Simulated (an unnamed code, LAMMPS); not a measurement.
# Glassy 78SiO2-6Li2O-6CaO-6SrO-3SnO2 (mol %) (92 atoms) under strain: runs compared

Aim: relax glassy 78SiO2-6Li2O-6CaO-6SrO-3SnO2 (mol %) (92 atoms), then change its volume and shape to read moduli from the stress.

Computed with the unnamed code: Kohn-Sham DFT, PBE, PAW (set soft_2), plane waves.

## Step 1: The cell as built

The cell holds 92 atoms: 25 Si, 4 Li, 2 Ca, 2 Sr, 1 Sn and 58 O. Its edges and angles: a = 10.789 Å, b = 10.789 Å, c = 10.789 Å, α = 90.0°, β = 90.0°, γ = 90.0°. 92 atoms (25 Si, 4 Li, 2 Ca, 2 Sr, 1 Sn, 58 O) placed at random at 2.57 g/cm³, melted at 4000 K for 10 ps at fixed volume with the Morse and Coulomb pair potential with partial charges (Pedone, Malavasi, Menziani, Cormack and Segre, J. Phys. Chem. B 110, 11780 (2006)). Quenched from 4000 K to 300 K at 10 K/ps and fixed volume, held 10 ps at zero pressure.

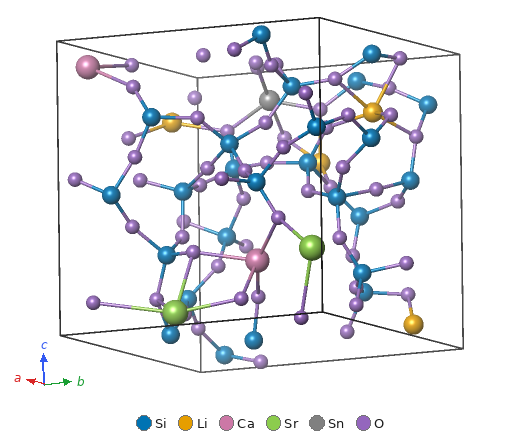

The cell as built. Bonds to atoms that aren't drawn are left out. Some periodic images of atoms are drawn too.

Limits known from the start: The quench rate of 10 K/ps is many orders above laboratory rates, so the cell is likely richer in defects and strain than a real sample. The network of bonds at the start is that of the classical potential that made the cell, and needn't be the one that DFT or experiment would give. The Brillouin zone is sampled at Γ only.

## Step 2: The reference run

The reference is a single point at the end of the relaxation.

Every strained cell starts from the geometry of this run, and its atoms are relaxed with the cell held.

Its input, with most atom lines left out:

```yaml
crystal:
  lattice:
    - [11.05161, -0.02174, 0.0367]
    - [-0.02174, 10.4272, -0.15501]
    - [0.0367, -0.15501, 10.99096]
  atoms:
    - { symbol: Si, position: [0.90722, 0.15817, 0.47929] }
    - { symbol: Si, position: [0.71911, 0.25189, 0.29194] }
    - { symbol: Si, position: [0.56195, 0.18047, 0.07089] }
    - { symbol: Si, position: [0.8536, 0.6759, 0.48224] }
    - { symbol: Si, position: [0.2202, 0.92088, 0.54802] }
    - { symbol: Si, position: [0.31158, 0.11811, 0.20216] }
    - { symbol: Si, position: [0.60417, 0.99365, 0.64306] }
    [... atom lines 8 to 92 left out ...]
kpoints:
  mp_grid: { grid: [1, 1, 1] }
hamiltonian:
  xc: pbe
scf:
  occupations: { method: fixed }
output:
  forces: true
  stress: true
  populations: true
  dos:
    method: { smearing: { sigma: 0.1 } }
    de: 0.1
    projected: { site_lists: { Ca: [Ca], Li: [Li], O: [O], Si: [Si], Sn: [Sn] } }
  eigenvalues: true
  write_density: true
  write_potential: true
  volumetric_format: npy
  elf: true
```

| Item | Value |
| --- | --- |
| free energy per atom | -722.5464 eV/atom |
| r.m.s. force component | 0.00995 eV/Å |
| pressure | -0.01934 GPa |

Filled and empty levels are parted by 2.71 eV (at Γ alone); a semilocal functional tends to put such gaps too low. In a disordered cell it changes from sample to sample, and tail or defect levels can set it.

## Step 3: The runs

Each row is one run, on 4 threads of Arm Neoverse N1, shared host. The free energy is the program's total, comparable only between runs with the same functional, potentials and atoms.

```csv
run,atoms,outcome,"ionic steps, all passes",free energy (eV),time,host memory (GiB)
Single point at the start,92,converged,-,-66465.240,21 s,1.5
Cell and atoms relaxed,92,converged,19,-66474.269,6.2 min,1.5
Single point at the relaxed geometry,92,converged,-,-66474.269,37 s,1.6
Volume -3 %,92,converged,18,-66474.163,7.3 min,1.7
Volume +3 %,92,converged,8,-66474.121,3.3 min,1.7
Volume -6 %,92,converged,17,-66473.633,6.7 min,1.6
Volume +6 %,92,converged,9,-66473.669,3.9 min,1.7
Volume -10 %,92,converged,18,-66472.270,6.9 min,1.6
Stretched by 1 % along x,92,converged,7,-66474.242,2.9 min,1.7
Compressed by 1 % along x,92,converged,5,-66474.230,2.1 min,1.6
Sheared by 2 % in xy,92,converged,7,-66474.225,2.8 min,1.6
```

In some runs the program notes that the SCF threshold is loose for the stress.

## Step 4: Pressure against volume

Atoms are relaxed at each volume, in the scaled cell.

```csv
volume change (%),volume (Å³/atom),energy change (meV/atom),pressure (GPa),largest move on relaxing (Å),bonds,gap (eV)
-10,12.388,21.73,5.67,0.68,145,3.29
-6,12.938,6.92,3.06,0.63,141,3.04
-3,13.351,1.16,1.40,0.58,139,2.89
+0,13.764,0.00,-0.02,-,139,2.71
+3,14.177,1.61,-1.33,0.09,138,2.58
+6,14.590,6.53,-2.45,0.18,138,2.47
```

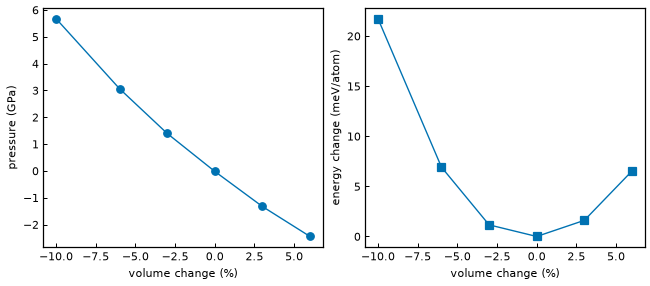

Pressure and energy against volume.

## Step 5: Uniaxial strain and shear

Stress (GPa, compression positive) less that of the relaxed cell, atoms relaxed:

```csv
strain,xx,yy,zz,xy,energy change (meV/atom)
stretched by 1 % along x,-0.813,-0.208,-0.199,-0.026,0.29
compressed by 1 % along x,1.001,0.233,0.315,0.032,0.43
sheared by 2 % in xy,0.012,-0.091,0.012,-0.619,0.49
```

## Step 6: Findings

The bulk modulus, from the slope of pressure against ln V over the three points nearest the relaxed volume, is 45.4 GPa; a quadratic over all points gives a pressure derivative of about 3.6. The count of bonds runs from 138 to 145 over the series, so at some points contacts cross the cutoffs. At -10 %, -6 % and -3 % some atom moved by over 0.5 Å on relaxing, so those points may sit in another local minimum. The curvature of the energy over the same three points gives 35.8 GPa instead, so stress and energy disagree and the modulus is uncertain by that much. The gap goes from 3.29 eV at the smallest volume to 2.47 eV at the largest, -5.1 eV per unit of ln V by a straight line, on the run's k-points. In the Cartesian axes of the cell, finite differences give C11 = 90.7, C12 = 22.0, C13 = 25.7 and C66 = 31.0 GPa (the shear of 2 % is the engineering strain, εxy = 0.01). The mean of C11, C12 and C13, which equals the bulk modulus in a cubic or isotropic solid, is 46.2 GPa: it agrees with the bulk modulus within 10 %. For an isotropic solid C66 would equal (C11 − C12)/2 = 34.3 GPa; so small a sample needn't be isotropic, and C66 rests on one shear. With the bulk modulus and C66 as K and G, Young's modulus would be about 76 GPa and Poisson's ratio 0.22.

**Limits.** Strains are finite and relaxations stop at the force tolerance of the input, which can leave moduli too stiff; they are those of a static cell at zero temperature. Volumes are changed with the cell's shape held, so in an anisotropic solid the modulus lies over the one under free hydrostatic load. The program notes that the SCF threshold of the relaxations is loose for the stress.

The DFT runs together took 43 min of wall time.

[Logs are printed without paths, hosts, clocks, repeated set-up lines and the standing remarks that a program may print on its own settings, such as how far it seeks lower states.]

[Hosts, paths, dates, database ids (printed as entryN), source tags and the programs' standing remarks are cut or masked in the printed files.]
